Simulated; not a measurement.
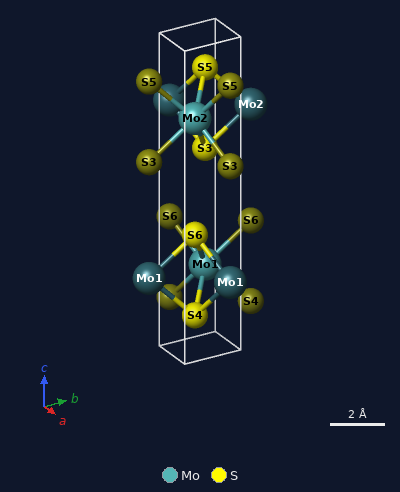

*The input geometry (ball-and-stick view of the cell of the calculation, seen slightly off an axis; neighbours outside the cell are drawn fainter; atoms are numbered from 1 in the order of the input). An atom can appear more than once, as a periodic image.*

Near neighbours in the periodic cell (some may lie outside the picture): Mo has 6 S at 2.38 Å; S has 3 Mo at 2.38 Å.

# Run report: MoS$_{2}$, single-point calculation

The run: single-point calculation of MoS$_{2}$ (P6₃/mmc, 6 atoms in the cell). Method and program: DFT, LDA, all-electron LAPW, scalar-relativistic; levels and slopes about the band extrema at the converged density, no spin polarisation.

The structure derives from an entry of the Crystallography Open Database. Figures and captions count atoms from 1; the log counts them from 0 in places.

Output:
```
LAPW: plane waves up to 8.390 Å⁻¹, error target 1.0e-3 eV per atom; small_component_spin mean_spin; S in spheres of 1.059 Å, 14 of its electrons in bands, Dirac shells []; Mo in spheres of 1.321 Å, 30 of its electrons in bands, Dirac shells [] (how accurate: hamiltonian.pseudopotentials.lapw.basis_error, Limitations)
Engine: dft, aarch64-unknown-linux-gnu
Pseudopotentials: kind: all_electron
Pseudopotential: Mo, LAPW, valence charge 30, lapw/all_electron/scalar/gaussian/Mo, Koelling and Harmon's equation, gaussian nucleus
Pseudopotential: S, LAPW, valence charge 14, lapw/all_electron/scalar/gaussian/S, Koelling and Harmon's equation, gaussian nucleus
Functional definition: SPW92
  exchange = slater_x
  correlation = pw_c
Crystal: 6 atoms, lattice volume = 101.946 Å³
Basis set: ecut = 268.22409583664034 eV, 975 PW (Γ), exchange–correlation at level 2
Bands: 70, of which v1, the nominal top of the filled ones, is band 58 counted from 1 (57 counted from 0)
Symmetry: 24 space group operations
Space group: P63/mmc (ITA 194), of the structure as read, at distance tolerance 4.7e-5 Å
k-points: 14 of 72
Non-local potential: Mo, projectors of the file, none
Non-local potential: S, projectors of the file, none
Initial density: read from a saved state, or passed on in memory by an earlier SCF of this step, an earlier step, the calling program or the single point that the run made first
Stability of the state it starts from, as read at its close in the unpolarized treatment: not read negative (Ritz values of 1 − χ₀K, real part plus size of imaginary part, from 0.98 to 1.0, by its mixing steps under the symmetry group of the SCF that read it)
Initial wavefunctions: plane waves of lowest kinetic energy (no species holds an atomic orbital)
Functional: x = slater, c = lda
NSCF: frozen V_eff on 14 k-points
the basis was enlarged: its passes take 1.7 MiB over the memory plan, 1 of 1 planned eigensolver slots
SCF 1: post-processed at a frozen density
NSCF: frozen V_eff on 65 k-points
post-processed at a frozen density (a non-self-consistent diagonalisation pass)
Frozen density: held to its close (this run's Kohn–Sham map moves it by 0.834 times the closing residual that it is held to, a close tighter than 2.5e-8 e/Å³ being held as that figure; up to 4 times is held)
Free energy (F): -263456.477311 eV
Harris-Foulkes:  -263456.477311 eV  (|F-HF|=5.82e-11)
Internal energy: -263456.477311 eV  (E = F + TS)
E sigma→0 (E₀):  -263456.477311 eV
Fermi energy:    12.936458 eV
--- Per-component energies (eV) ---
  E_band       = -13513.530724
  E_kinetic    = 271534.984196
  E_xc         = -9174.812513
  E_electrostatic = -525816.648994  (all electrons and nuclei)
  E_smearing   = -0.000000  (= −TS)
  E_closure    = 0.000000  (closes the sum)
  E_atoms      = -263407.486209  (free atoms, spherical and without spin; not in F)
  Σ components = -263456.477311   (vs F -263456.477311, Δ=0.00e0)
--- Band table (eV; the first three rows and the last of 14) ---
  k-point 0: bands = ["-362.8087", "-362.8087", "-362.7863", "-362.7863", "-362.7863", "-362.7863", "-205.3689", "-205.3689", "-205.3689", "-205.3689", "-205.3567", "-205.3567", "-205.3446", "-205.3446", "-205.3446", "-205.3446", "-192.0282", "-192.0282", "-192.0282", "-192.0282", "-137.7430", "-137.7430", "-137.7430", "-137.7430", "-137.7430", "-137.7430", "-137.7430", "-137.7430", "-137.6940", "-137.6940", "-137.6940", "-137.6940", "-48.4461", "-48.4461", "-22.7017", "-22.7015", "-22.4084", "-22.4084", "-22.4084", "-22.4084", "-2.3021", "-1.9617", "-1.0346", "-0.4677", "5.6803", "6.8952", "9.1117", "9.5165", "9.5165", "9.5314", "9.5314", "10.6716", "10.6716", "10.7281", "10.7281", "11.5348", "11.7929", "12.9365", "15.0725", "15.0725", "15.1037", "15.1037", "15.2584", "15.2584", "15.4780", "15.4780", "18.5336", "18.6049", "20.9448", "21.5645"]
  k-point 1: bands = ["-362.8087", "-362.8087", "-362.7863", "-362.7863", "-362.7863", "-362.7863", "-205.3689", "-205.3689", "-205.3689", "-205.3689", "-205.3567", "-205.3567", "-205.3446", "-205.3446", "-205.3446", "-205.3446", "-192.0282", "-192.0282", "-192.0282", "-192.0282", "-137.7430", "-137.7430", "-137.7430", "-137.7430", "-137.7430", "-137.7430", "-137.7430", "-137.7430", "-137.6940", "-137.6940", "-137.6940", "-137.6940", "-48.4461", "-48.4461", "-22.7016", "-22.7016", "-22.4084", "-22.4084", "-22.4084", "-22.4084", "-2.1623", "-2.1623", "-0.7254", "-0.7254", "6.1850", "6.1850", "9.5238", "9.5238", "9.5238", "9.5238", "10.1475", "10.1475", "10.6998", "10.6998", "10.6998", "10.6998", "12.6473", "12.6473", "15.0767", "15.0767", "15.0767", "15.0767", "15.3788", "15.3788", "15.3788", "15.3788", "18.5712", "18.5712", "21.2325", "21.2325"]
  k-point 2: bands = ["-362.8087", "-362.8087", "-362.7863", "-362.7863", "-362.7863", "-362.7863", "-205.3689", "-205.3689", "-205.3689", "-205.3689", "-205.3567", "-205.3567", "-205.3446", "-205.3446", "-205.3446", "-205.3446", "-192.0282", "-192.0282", "-192.0282", "-192.0282", "-137.7430", "-137.7430", "-137.7430", "-137.7430", "-137.7430", "-137.7430", "-137.7430", "-137.7430", "-137.6940", "-137.6940", "-137.6940", "-137.6940", "-48.4338", "-48.4338", "-22.6779", "-22.6778", "-22.5271", "-22.5271", "-22.4352", "-22.4352", "-1.8640", "-1.5323", "-0.8250", "-0.3247", "6.1395", "7.3058", "8.4627", "8.6976", "8.7818", "9.5081", "9.9497", "9.9909", "10.0725", "10.1468", "10.7806", "11.5470", "11.7948", "12.0829", "14.4018", "14.8042", "14.8076", "15.0297", "15.0865", "15.1386", "15.6312", "15.8043", "20.0920", "20.2454", "21.4628", "21.6643"]
  k-point 13: bands = ["-362.8087", "-362.8087", "-362.7863", "-362.7863", "-362.7863", "-362.7863", "-205.3689", "-205.3689", "-205.3689", "-205.3689", "-205.3567", "-205.3567", "-205.3446", "-205.3446", "-205.3446", "-205.3446", "-192.0282", "-192.0282", "-192.0282", "-192.0282", "-137.7431", "-137.7431", "-137.7431", "-137.7431", "-137.7431", "-137.7431", "-137.7431", "-137.7431", "-137.6940", "-137.6940", "-137.6940", "-137.6940", "-48.3904", "-48.3904", "-22.7572", "-22.7572", "-22.7039", "-22.7039", "-22.5940", "-22.5940", "0.2582", "0.2582", "0.2685", "0.2685", "6.4646", "6.4646", "7.3093", "7.3093", "7.9101", "7.9101", "8.3076", "8.3076", "9.4043", "9.4043", "9.9389", "9.9389", "12.1291", "12.1291", "14.0178", "14.0178", "15.0968", "15.0968", "15.8895", "15.8895", "17.2442", "17.2442", "19.5769", "19.5769", "20.1953", "20.1953"]
```

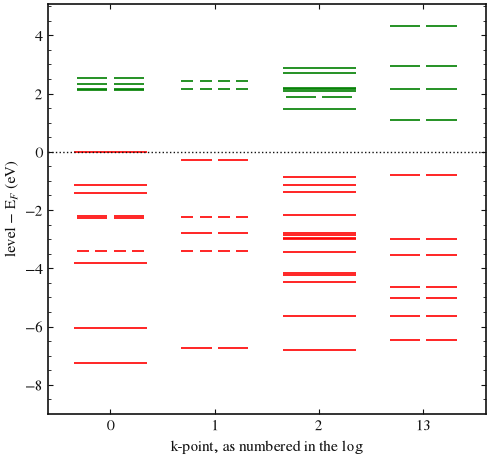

*Kohn–Sham levels near the Fermi level (dotted) at the few k-points that the log prints; levels within 0.02 eV of each other stand side by side.*

Among these points the highest filled and lowest empty levels are 1.08 eV apart; the gap on the full mesh, 0.73 eV, has an edge at a point that isn't printed.

The run was set up as follows.

Input file:
```yaml
crystal:
  lattice:
    - [3.12216850935, 0.0, 0.0]
    - [-1.56108425467, 2.70387724399, 0.0]
    - [0.0, 0.0, 12.07605994984]
  atoms:
    - { symbol: Mo, position: [0.333333333333, 0.666666666667, 0.25] }
    - { symbol: Mo, position: [0.666666666667, 0.333333333333, 0.75] }
    - { symbol: S, position: [0.333333333333, 0.666666666667, 0.621294046183] }
    - { symbol: S, position: [0.666666666667, 0.333333333333, 0.121294046183] }
    - { symbol: S, position: [0.333333333333, 0.666666666667, 0.878705953817] }
    - { symbol: S, position: [0.666666666667, 0.333333333333, 0.378705953817] }
kpoints:
  mp_grid: { grid: [6, 6, 2] }
scf:
  occupations: { method: fixed }
hamiltonian:
  xc: lda
  pseudopotentials: { kind: all_electron, lapw: { basis_error: 0.001 } }
output:
  eigenstates:
    kpoints:
      - [0.179413806, 0.179413805, -2.0e-09]
      - [0.181898349, 0.178171534, -2.0e-09]
      - [0.184382891, 0.176929263, -2.0e-09]
      - [0.189351977, 0.17444472, -2.0e-09]
      - [0.176929263, 0.180656077, -2.0e-09]
      - [0.17444472, 0.181898348, -2.0e-09]
      - [0.169475635, 0.184382891, -2.0e-09]
      - [0.179413806, 0.181565482, -2.0e-09]
      - [0.179413806, 0.18371716, -2.0e-09]
      - [0.179413806, 0.188020514, -2.0e-09]
      - [0.179413806, 0.177262128, -2.0e-09]
      - [0.179413806, 0.175110451, -2.0e-09]
      - [0.179413806, 0.170807097, -2.0e-09]
      - [0.179413806, 0.179413805, 0.009609821]
      - [0.179413806, 0.179413805, 0.019219644]
      - [0.179413806, 0.179413805, 0.03843929]
      - [0.179413806, 0.179413805, -0.009609826]
      - [0.179413806, 0.179413805, -0.019219649]
      - [0.179413806, 0.179413805, -0.038439295]
      - [0.181170643, 0.180056852, -2.0e-09]
      - [0.18292748, 0.180699899, -2.0e-09]
      - [0.186441154, 0.181985993, -2.0e-09]
      - [0.177656969, 0.178770758, -2.0e-09]
      - [0.175900132, 0.178127711, -2.0e-09]
      - [0.172386458, 0.176841617, -2.0e-09]
      - [0.181170643, 0.177013921, -2.0e-09]
      - [0.18292748, 0.174614037, -2.0e-09]
      - [0.186441154, 0.169814269, -2.0e-09]
      - [0.177656969, 0.181813689, -2.0e-09]
      - [0.175900132, 0.184213573, -2.0e-09]
      - [0.172386458, 0.189013341, -2.0e-09]
      - [0.181170643, 0.178535387, 0.006795169]
      - [0.18292748, 0.177656968, 0.01359034]
      - [0.186441154, 0.175900131, 0.027180682]
      - [0.177656969, 0.180292224, -0.006795174]
      - [0.175900132, 0.181170642, -0.013590345]
      - [0.172386458, 0.182927479, -0.027180687]
      - [0.179413806, 0.180935271, 0.006795169]
      - [0.179413806, 0.182456736, 0.01359034]
      - [0.179413806, 0.185499667, 0.027180682]
      - [0.179413806, 0.17789234, -0.006795174]
      - [0.179413806, 0.176370874, -0.013590345]
      - [0.179413806, 0.173327943, -0.027180687]
      - [0.0, 0.0, 0.0]
      - [0.002484543, -0.001242271, 0.0]
      - [0.004969086, -0.002484543, 0.0]
      - [0.009938171, -0.004969086, 0.0]
      - [0.0, 0.002151677, 0.0]
      - [0.0, 0.004303354, 0.0]
      - [0.0, 0.008606709, 0.0]
      - [0.0, 0.0, 0.009609823]
      - [0.0, 0.0, 0.019219646]
      - [0.0, 0.0, 0.038439293]
      - [0.001756837, 0.000643047, 0.0]
      - [0.003513674, 0.001286094, 0.0]
      - [0.007027348, 0.002572188, 0.0]
      - [0.001756837, -0.000878419, 0.006795171]
      - [0.003513674, -0.001756837, 0.013590342]
      - [0.007027348, -0.003513674, 0.027180685]
      - [0.0, 0.001521465, 0.006795171]
      - [0.0, 0.003042931, 0.013590342]
      - [0.0, 0.006085862, 0.027180685]
      - [0.001434451, 0.000525046, 0.005548234]
      - [0.002868903, 0.001050091, 0.011096468]
      - [0.005737806, 0.002100183, 0.022192936]
    de_dk: true
    e_range: [-3, 3.764100082486]
checkpoint:
  read: ck
  post_process_only: true
```

Launched with:
```bash
dft run input.yaml --threads 1 --pin off --max-ram 3072MiB --backend cpu --events-out ev --progress --plain --runs-dir out
```

Summary:

| quantity | value |
| --- | --- |
| outcome | converged |
| space group (tolerance 0.01 Å) | P6₃/mmc (194) |
| electrons in bands (core shells apart) | 116 |
| free energy | −263456.4773 eV |
| Fermi energy | 12.936 eV |
| gap on the k-point mesh | 0.73 eV |
| hardware | 1 thread of Arm Neoverse V2, 24 GiB of memory available, shared host |
| wall time | 71 s |
| peak memory | 0.53 GiB |
